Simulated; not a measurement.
**PtTeSe: geometry relaxation (part 1 of 2)**

System: PtTeSe (P3m1, 3 atoms in the cell).
Method: DFT PBE, scalar-relativistic, plane waves, PAW, no spin polarisation.

The structure derives from a Materials Project entry.

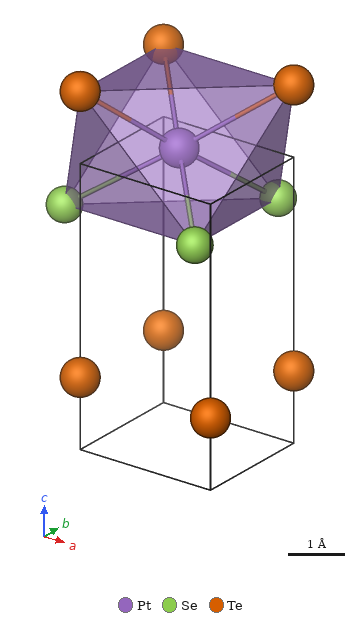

*The input geometry (polyhedral view of the cell of the calculation, seen slightly off an axis; polyhedra are completed across the faces of the cell).*

Input
```yaml
crystal:
  lattice:
    - [3.9076674072, 0.0, 0.0]
    - [-1.9538337036, 3.3841392442, 0.0]
    - [0.0, 0.0, 5.34241448]
  atoms:
    - { symbol: Pt, position: [0.3333333333, 0.6666666667, 0.99248566] }
    - { symbol: Se, position: [0.6666666667, 0.3333333333, 0.75489867] }
    - { symbol: Te, position: [0.0, 0.0, 0.25261467] }
basis:
  ecutwfc: 420
  ecutrho_ratio: 4
kpoints:
  mp_grid: { grid: [10, 10, 6] }
hamiltonian:
  xc: pbe
scf:
  occupations: { method: gaussian, width: 0.05 }
output:
  forces: true
  stress: true
  eigenvalues: true
relax:
  f_tol: 0.01
  max_steps: 60
  cell: { stress_tol: 0.04 }
```

Run on 4 threads of Arm Neoverse V1, 24 GiB of memory available, shared host.

Launch command:
```bash
dft run input.yaml --threads 4 --pin off --max-ram 9216MiB --backend cpu --events-out ev --progress --plain --runs-dir out
```

What the program printed
```
Engine: dft, aarch64-unknown-linux-gnu
Pseudopotentials: kind: paw
Pseudopotential: Pt, paw, valence charge 18, recommended cutoff 420 eV (normal), Pt.paw
Pseudopotential: Se, paw, valence charge 16, recommended cutoff 420 eV (normal), Se.paw
Pseudopotential: Te, paw, valence charge 16, recommended cutoff 420 eV (normal), Te.paw
Functional definition: PBE
  parameter kappa = 0.804
  parameter beta = 0.06672455060314922
  exchange = pbe_x(kappa = kappa, mu = beta*pi^2/3)
  correlation = pbe_c(beta = beta)
Crystal: 3 atoms, lattice volume = 70.649 Å³
Basis set: ecut = 420 eV, 1397 PW (Γ), exchange–correlation on 54×54×72 points (8 copies of the dense FFT grid, shifted against one another)
Bands: 30, of which v1, the nominal top of the filled ones, is band 25 counted from 1 (24 counted from 0)
Symmetry: 6 space group operations
Space group: P3m1 (ITA 156), of the structure as read, at distance tolerance 4.1e-5 Å
k-points: 72 of 600 (time reversal used)
Non-local potential: Pt, projectors of the file, l = 0: 3, l = 1: 2, l = 2: 2, l = 3: 1
Non-local potential: Se, projectors of the file, l = 0: 2, l = 1: 2, l = 2: 3, l = 3: 1
Non-local potential: Te, projectors of the file, l = 0: 2, l = 1: 2, l = 2: 2, l = 3: 2
PAW form: soft (Blöchl's): semilocal exchange-correlation on the pseudo side does not see the compensation charge
PAW one-centre angular grid: Pt, 590 points (default); XC on 64 Gauss nodes
PAW one-centre angular grid: Se, 590 points (default); XC on 64 Gauss nodes
PAW one-centre angular grid: Te, 590 points (default); XC on 64 Gauss nodes
Initial density: superposition of atomic densities (neutral atoms: chi_scale 0, normalization atom), corrected by the library's trained network
Initial wavefunctions: pseudopotential atomic-orbital guess
Functional: x = pbe(κ = 0.804, μ = 0.2195149727645171), c = pbe(β = 0.06672455060314922)
SCF iter   1: F=—  HF=-24973.164758 eV  |F-HF|=—  |Δ(HF+E_count)|=         —  Δρ=2.32e-3  dr2=3.66e-3  ethr=1.77e-3  ⟨swp⟩=6.3  Hψ=9260  notcnv=0
preconditioner: auto → LDOS  [metal: Δε(μ)=0.029 eV  Ē_g=9.302 eV  σ=0.050 eV  W_gap=0.31  n_scr=22 (ndim 8)  ℏωp=20.7 eV  f_vac=0.031  D(μ)=1.26/eV (n_scr^D=2)  β→1.0]
SCF iter   2: F=—  HF=-24973.165591 eV  |F-HF|=—  |Δ(HF+E_count)|=   8.33e-4  Δρ=1.11e-3  dr2=1.33e-3  ethr=7.32e-6  ⟨swp⟩=2.0  Hψ=4762  notcnv=0  defer=60
SCF iter   3: F=—  HF=-24973.165243 eV  |F-HF|=—  |Δ(HF+E_count)|=   3.48e-4  Δρ=2.99e-4  dr2=9.97e-5  ethr=2.66e-6  ⟨swp⟩=2.0  Hψ=3250  notcnv=0  defer=60
SCF iter   4: F=—  HF=-24973.165207 eV  |F-HF|=—  |Δ(HF+E_count)|=   3.61e-5  Δρ=6.18e-5  dr2=2.90e-6  ethr=1.99e-7  ⟨swp⟩=2.0  Hψ=3249  notcnv=0  defer=60
SCF iter   5: F=—  HF=-24973.165209 eV  |F-HF|=—  |Δ(HF+E_count)|=   2.54e-6  Δρ=1.77e-5  dr2=2.71e-7  ethr=5.80e-9  ⟨swp⟩=2.0  Hψ=2892  notcnv=0  defer=60
SCF iter   6: F=-24973.165210 eV  HF=-24973.165210 eV  |F-HF|=2.09e-9  |Δ(HF+E_count)|=   1.47e-7  Δρ=6.42e-6  dr2=3.97e-8  ethr=2.00e-10  ⟨swp⟩=8.6  Hψ=9670  notcnv=0
SCF 1 converged in 6 iterations: F = -24973.165210 eV  dr2 = 3.97e-8
  greatest PAW one-centre occupation: 1.000 electrons in one spin orbital (limit 2), on the Pt atom at site 0 (counted from 0), in its partial waves of l = 0
relax step   1: F+E_penalty+E_count = -24973.16520962 eV  Δ(F+E_penalty+E_count) = +0.000e0 eV  max|allowed force component| = 2.473e-1 eV/Å  Δτ_max = 0.0000 Å  P = +2.021 GPa  Ω = 70.649 Å³  (6 SCF iters, dr2 threshold 1.00e-7 eV, accepted)
Crystal: 3 atoms, lattice volume = 73.127 Å³
Basis set: ecut = 420 eV, 1421 PW (Γ), exchange–correlation on 54×54×72 points (8 copies of the dense FFT grid, shifted against one another)
Initial density: handed on by an earlier stage of this run
Initial wavefunctions: those handed on with the density
iter 1 solved again at ethr=3.05e-5 eV; its pass at ethr=3.10e-3 eV (dr2=1.52e-2 eV) is discarded
SCF iter   1: F=—  HF=-24973.160906 eV  |F-HF|=—  |Δ(HF+E_count)|=         —  Δρ=4.32e-3  dr2=1.56e-2  ethr=3.05e-5  ⟨swp⟩=1.3  Hψ=11193  notcnv=0
preconditioner: auto → LDOS  [metal: Δε(μ)=0.014 eV  Ē_g=9.045 eV  σ=0.050 eV  W_gap=0.16  n_scr=22 (ndim 8)  ℏωp=20.4 eV  f_vac=0.037  D(μ)=1.20/eV (n_scr^D=2)  β→1.0]
SCF iter   2: F=—  HF=-24973.159421 eV  |F-HF|=—  |Δ(HF+E_count)|=   1.49e-3  Δρ=1.61e-3  dr2=3.29e-3  ethr=3.05e-5  ⟨swp⟩=2.0  Hψ=3199  notcnv=0
SCF iter   3: F=—  HF=-24973.158904 eV  |F-HF|=—  |Δ(HF+E_count)|=   5.16e-4  Δρ=4.00e-4  dr2=1.68e-4  ethr=6.59e-6  ⟨swp⟩=2.0  Hψ=2863  notcnv=0
SCF iter   4: F=—  HF=-24973.158864 eV  |F-HF|=—  |Δ(HF+E_count)|=   4.05e-5  Δρ=9.50e-5  dr2=9.73e-6  ethr=3.37e-7  ⟨swp⟩=2.0  Hψ=3750  notcnv=0
SCF iter   5: F=—  HF=-24973.158863 eV  |F-HF|=—  |Δ(HF+E_count)|=   9.40e-7  Δρ=2.53e-5  dr2=6.71e-7  ethr=1.95e-8  ⟨swp⟩=2.0  Hψ=3181  notcnv=0
SCF iter   6: F=-24973.158863 eV  HF=-24973.158863 eV  |F-HF|=2.90e-8  |Δ(HF+E_count)|=   3.51e-7  Δρ=7.50e-6  dr2=4.71e-8  ethr=6.00e-10  ⟨swp⟩=6.1  Hψ=9500  notcnv=0
SCF 2 converged in 6 iterations: F = -24973.158863 eV  dr2 = 4.71e-8
relax step   2: F+E_penalty+E_count = -24973.15886321 eV  Δ(F+E_penalty+E_count) = +6.346e-3 eV  max|allowed force component| = 3.828e-1 eV/Å  Δτ_max = 0.0205 Å  P = -2.519 GPa  Ω = 73.127 Å³  energy of the carried Pulay correction = -5.324e-4 eV  (6 SCF iters, dr2 threshold 3.00e-7 eV, rejected (line search))
Crystal: 3 atoms, lattice volume = 71.501 Å³
iter 1 solved again at ethr=9.09e-6 eV; its pass at ethr=3.10e-3 eV (dr2=4.54e-3 eV) is discarded
SCF iter   1: F=—  HF=-24973.177010 eV  |F-HF|=—  |Δ(HF+E_count)|=         —  Δρ=2.56e-3  dr2=4.56e-3  ethr=9.09e-6  ⟨swp⟩=1.1  Hψ=11708  notcnv=0
preconditioner: auto → LDOS  [metal: Δε(μ)=0.043 eV  Ē_g=9.184 eV  σ=0.050 eV  W_gap=0.42  n_scr=22 (ndim 8)  ℏωp=20.6 eV  f_vac=0.030  D(μ)=1.29/eV (n_scr^D=2)  β→1.0]
SCF iter   2: F=—  HF=-24973.176514 eV  |F-HF|=—  |Δ(HF+E_count)|=   4.95e-4  Δρ=7.78e-4  dr2=6.70e-4  ethr=9.09e-6  ⟨swp⟩=2.0  Hψ=2792  notcnv=0
SCF iter   3: F=—  HF=-24973.176413 eV  |F-HF|=—  |Δ(HF+E_count)|=   1.01e-4  Δρ=2.46e-4  dr2=6.40e-5  ethr=1.34e-6  ⟨swp⟩=2.6  Hψ=3908  notcnv=0
SCF iter   4: F=—  HF=-24973.176382 eV  |F-HF|=—  |Δ(HF+E_count)|=   3.09e-5  Δρ=5.21e-5  dr2=2.55e-6  ethr=1.28e-7  ⟨swp⟩=2.0  Hψ=3168  notcnv=0
SCF iter   5: F=—  HF=-24973.176389 eV  |F-HF|=—  |Δ(HF+E_count)|=   6.90e-6  Δρ=1.27e-5  dr2=1.34e-7  ethr=5.09e-9  ⟨swp⟩=2.0  Hψ=3312  notcnv=0
SCF iter   6: F=—  HF=-24973.176389 eV  |F-HF|=—  |Δ(HF+E_count)|=   1.20e-7  Δρ=3.76e-6  dr2=1.14e-8  ethr=2.68e-10  ⟨swp⟩=2.0  Hψ=3026  notcnv=0
SCF iter   7: F=—  HF=-24973.176389 eV  |F-HF|=—  |Δ(HF+E_count)|=   9.29e-9  Δρ=1.40e-6  dr2=2.21e-9  ethr=2.27e-11  ⟨swp⟩=2.0  Hψ=3429  notcnv=0
SCF iter   8: F=—  HF=-24973.176389 eV  |F-HF|=—  |Δ(HF+E_count)|=  8.00e-11  Δρ=2.88e-7  dr2=6.11e-11  ethr=4.41e-12  ⟨swp⟩=2.0  Hψ=3311  notcnv=0
SCF iter   9: F=-24973.176389 eV  HF=-24973.176389 eV  |F-HF|=1.46e-11  |Δ(HF+E_count)|=  5.82e-11  Δρ=9.79e-8  dr2=6.74e-12  ethr=1.00e-12  ⟨swp⟩=6.0  Hψ=10160  notcnv=0
SCF 3 converged in 9 iterations: F = -24973.176389 eV  dr2 = 6.74e-12
relax step   3: F+E_penalty+E_count = -24973.17638904 eV  Δ(F+E_penalty+E_count) = -1.118e-2 eV  max|allowed force component| = 2.414e-2 eV/Å  Δτ_max = 0.0118 Å  P = -0.075 GPa  Ω = 71.501 Å³  energy of the carried Pulay correction = -1.852e-4 eV  (9 SCF iters, accepted)
Crystal: 3 atoms, lattice volume = 71.203 Å³
iter 1 solved again at ethr=4.90e-7 eV; its pass at ethr=3.10e-3 eV (dr2=2.45e-4 eV) is discarded
SCF iter   1: F=—  HF=-24973.177285 eV  |F-HF|=—  |Δ(HF+E_count)|=         —  Δρ=5.57e-4  dr2=1.16e-4  ethr=4.90e-7  ⟨swp⟩=3.0  Hψ=11727  notcnv=0
preconditioner: auto → LDOS  [metal: Δε(μ)=0.042 eV  Ē_g=9.196 eV  σ=0.050 eV  W_gap=0.43  n_scr=22 (ndim 8)  ℏωp=20.6 eV  f_vac=0.030  D(μ)=1.29/eV (n_scr^D=2)  β→1.0]
SCF iter   2: F=—  HF=-24973.177270 eV  |F-HF|=—  |Δ(HF+E_count)|=   1.50e-5  Δρ=1.83e-4  dr2=3.23e-5  ethr=2.32e-7  ⟨swp⟩=2.0  Hψ=3671  notcnv=0
SCF iter   3: F=—  HF=-24973.177260 eV  |F-HF|=—  |Δ(HF+E_count)|=   9.30e-6  Δρ=4.41e-5  dr2=1.92e-6  ethr=6.45e-8  ⟨swp⟩=2.0  Hψ=3671  notcnv=0
SCF iter   4: F=-24973.177260 eV  HF=-24973.177260 eV  |F-HF|=4.78e-8  |Δ(HF+E_count)|=   3.62e-7  Δρ=1.04e-5  dr2=1.09e-7  ethr=5.51e-10  ⟨swp⟩=7.0  Hψ=10841  notcnv=0
SCF 4 converged in 4 iterations: F = -24973.177260 eV  dr2 = 1.09e-7
relax step   4: F+E_penalty+E_count = -24973.17725985 eV  Δ(F+E_penalty+E_count) = -8.708e-4 eV  max|allowed force component| = 1.038e-2 eV/Å  Δτ_max = 0.0060 Å  P = -0.096 GPa  Ω = 71.203 Å³  energy of the carried Pulay correction = -1.206e-4 eV  (4 SCF iters, dr2 threshold 2.76e-7 eV, accepted)
Crystal: 3 atoms, lattice volume = 70.642 Å³
Basis set: ecut = 420 eV, 1385 PW (Γ), exchange–correlation on 54×54×72 points (8 copies of the dense FFT grid, shifted against one another)
iter 1 solved again at ethr=6.75e-7 eV; its pass at ethr=3.10e-3 eV (dr2=3.38e-4 eV) is discarded
SCF iter   1: F=—  HF=-24973.177687 eV  |F-HF|=—  |Δ(HF+E_count)|=         —  Δρ=8.41e-4  dr2=2.96e-4  ethr=6.75e-7  ⟨swp⟩=2.5  Hψ=12428  notcnv=0
preconditioner: auto → LDOS  [metal: Δε(μ)=0.022 eV  Ē_g=9.210 eV  σ=0.050 eV  W_gap=0.24  n_scr=22 (ndim 8)  ℏωp=20.7 eV  f_vac=0.027  D(μ)=1.34/eV (n_scr^D=8)  β→1.0]
SCF iter   2: F=—  HF=-24973.177668 eV  |F-HF|=—  |Δ(HF+E_count)|=   1.92e-5  Δρ=3.36e-4  dr2=1.17e-4  ethr=5.92e-7  ⟨swp⟩=2.0  Hψ=3675  notcnv=0
SCF iter   3: F=—  HF=-24973.177631 eV  |F-HF|=—  |Δ(HF+E_count)|=   3.69e-5  Δρ=6.86e-5  dr2=4.10e-6  ethr=2.35e-7  ⟨swp⟩=2.0  Hψ=3671  notcnv=0
SCF iter   4: F=—  HF=-24973.177626 eV  |F-HF|=—  |Δ(HF+E_count)|=   4.48e-6  Δρ=1.93e-5  dr2=3.70e-7  ethr=8.20e-9  ⟨swp⟩=2.0  Hψ=3671  notcnv=0
SCF iter   5: F=-24973.177626 eV  HF=-24973.177626 eV  |F-HF|=3.35e-9  |Δ(HF+E_count)|=   3.52e-8  Δρ=6.74e-6  dr2=3.11e-8  ethr=1.96e-10  ⟨swp⟩=6.1  Hψ=10014  notcnv=0
SCF 5 converged in 5 iterations: F = -24973.177626 eV  dr2 = 3.11e-8
relax step   5: F+E_penalty+E_count = -24973.17762616 eV  Δ(F+E_penalty+E_count) = -3.663e-4 eV  max|allowed force component| = 1.806e-2 eV/Å  Δτ_max = 0.0114 Å  P = -0.004 GPa  Ω = 70.642 Å³  energy of the carried Pulay correction = +1.439e-6 eV  (5 SCF iters, dr2 threshold 9.82e-8 eV, accepted)
Crystal: 3 atoms, lattice volume = 70.790 Å³
Basis set: ecut = 420 eV, 1409 PW (Γ), exchange–correlation on 54×54×72 points (8 copies of the dense FFT grid, shifted against one another)
iter 1 solved again at ethr=1.16e-7 eV; its pass at ethr=3.10e-3 eV (dr2=5.82e-5 eV) is discarded
SCF iter   1: F=—  HF=-24973.177619 eV  |F-HF|=—  |Δ(HF+E_count)|=         —  Δρ=3.65e-4  dr2=5.70e-5  ethr=1.16e-7  ⟨swp⟩=2.3  Hψ=10606  notcnv=0
preconditioner: auto → LDOS  [metal: Δε(μ)=0.026 eV  Ē_g=9.211 eV  σ=0.050 eV  W_gap=0.27  n_scr=22 (ndim 8)  ℏωp=20.7 eV  f_vac=0.028  D(μ)=1.33/eV (n_scr^D=8)  β→1.0]
SCF iter   2: F=—  HF=-24973.177612 eV  |F-HF|=—  |Δ(HF+E_count)|=   7.40e-6  Δρ=1.74e-4  dr2=3.44e-5  ethr=1.14e-7  ⟨swp⟩=2.0  Hψ=3672  notcnv=0
SCF iter   3: F=—  HF=-24973.177600 eV  |F-HF|=—  |Δ(HF+E_count)|=   1.20e-5  Δρ=2.78e-5  dr2=6.20e-7  ethr=6.89e-8  ⟨swp⟩=2.0  Hψ=3383  notcnv=0
SCF iter   4: F=—  HF=-24973.177605 eV  |F-HF|=—  |Δ(HF+E_count)|=   4.70e-6  Δρ=1.06e-5  dr2=9.84e-8  ethr=1.24e-9  ⟨swp⟩=2.0  Hψ=3671  notcnv=0
SCF iter   5: F=-24973.177605 eV  HF=-24973.177605 eV  |F-HF|=7.20e-10  |Δ(HF+E_count)|=   2.78e-8  Δρ=1.95e-6  dr2=2.00e-9  ethr=4.08e-11  ⟨swp⟩=6.0  Hψ=10091  notcnv=0
SCF 6 converged in 5 iterations: F = -24973.177605 eV  dr2 = 2.00e-9
relax step   6: F+E_penalty+E_count = -24973.17760463 eV  Δ(F+E_penalty+E_count) = +2.153e-5 eV  max|allowed force component| = 1.877e-2 eV/Å  Δτ_max = 0.0056 Å  P = +0.019 GPa  Ω = 70.790 Å³  energy of the carried Pulay correction = -3.089e-5 eV  (5 SCF iters, dr2 threshold 2.04e-8 eV, accepted)
Crystal: 3 atoms, lattice volume = 70.771 Å³
iter 1 solved again at ethr=1.29e-8 eV; its pass at ethr=3.10e-3 eV (dr2=6.46e-6 eV) is discarded
SCF iter   1: F=—  HF=-24973.177662 eV  |F-HF|=—  |Δ(HF+E_count)|=         —  Δρ=1.39e-4  dr2=7.46e-6  ethr=1.29e-8  ⟨swp⟩=3.0  Hψ=11247  notcnv=0
preconditioner: auto → LDOS  [metal: Δε(μ)=0.026 eV  Ē_g=9.210 eV  σ=0.050 eV  W_gap=0.28  n_scr=22 (ndim 8)  ℏωp=20.7 eV  f_vac=0.027  D(μ)=1.33/eV (n_scr^D=8)  β→1.0]
SCF iter   2: F=—  HF=-24973.177654 eV  |F-HF|=—  |Δ(HF+E_count)|=   7.31e-6  Δρ=5.70e-5  dr2=3.94e-6  ethr=1.29e-8  ⟨swp⟩=2.0  Hψ=3672  notcnv=0
SCF iter   3: F=—  HF=-24973.177653 eV  |F-HF|=—  |Δ(HF+E_count)|=   1.20e-6  Δρ=1.15e-5  dr2=1.29e-7  ethr=7.87e-9  ⟨swp⟩=2.0  Hψ=3383  notcnv=0
SCF iter   4: F=-24973.177653 eV  HF=-24973.177653 eV  |F-HF|=9.97e-9  |Δ(HF+E_count)|=   1.95e-8  Δρ=4.28e-6  dr2=1.30e-8  ethr=4.40e-11  ⟨swp⟩=6.0  Hψ=10501  notcnv=0
SCF 7 converged in 4 iterations: F = -24973.177653 eV  dr2 = 1.30e-8
relax step   7: F+E_penalty+E_count = -24973.17765318 eV  Δ(F+E_penalty+E_count) = -4.855e-5 eV  max|allowed force component| = 1.837e-4 eV/Å  Δτ_max = 0.0018 Å  P = -0.000 GPa  Ω = 70.771 Å³  energy of the carried Pulay correction = -2.667e-5 eV  (4 SCF iters, dr2 threshold 2.20e-8 eV, accepted)
Initial wavefunctions: pseudopotential atomic-orbital guess (no wavefunctions were taken with the density)
iter 1 solved again at ethr=2.57e-7 eV; its pass at ethr=3.10e-3 eV (dr2=1.28e-4 eV) is discarded
```

The PBE cell relaxation behind this (3 atoms in its input) took 31 s of wall time on 4 threads of Arm Neoverse V1. The machine was shared, so the time is rough. The program was a development build.
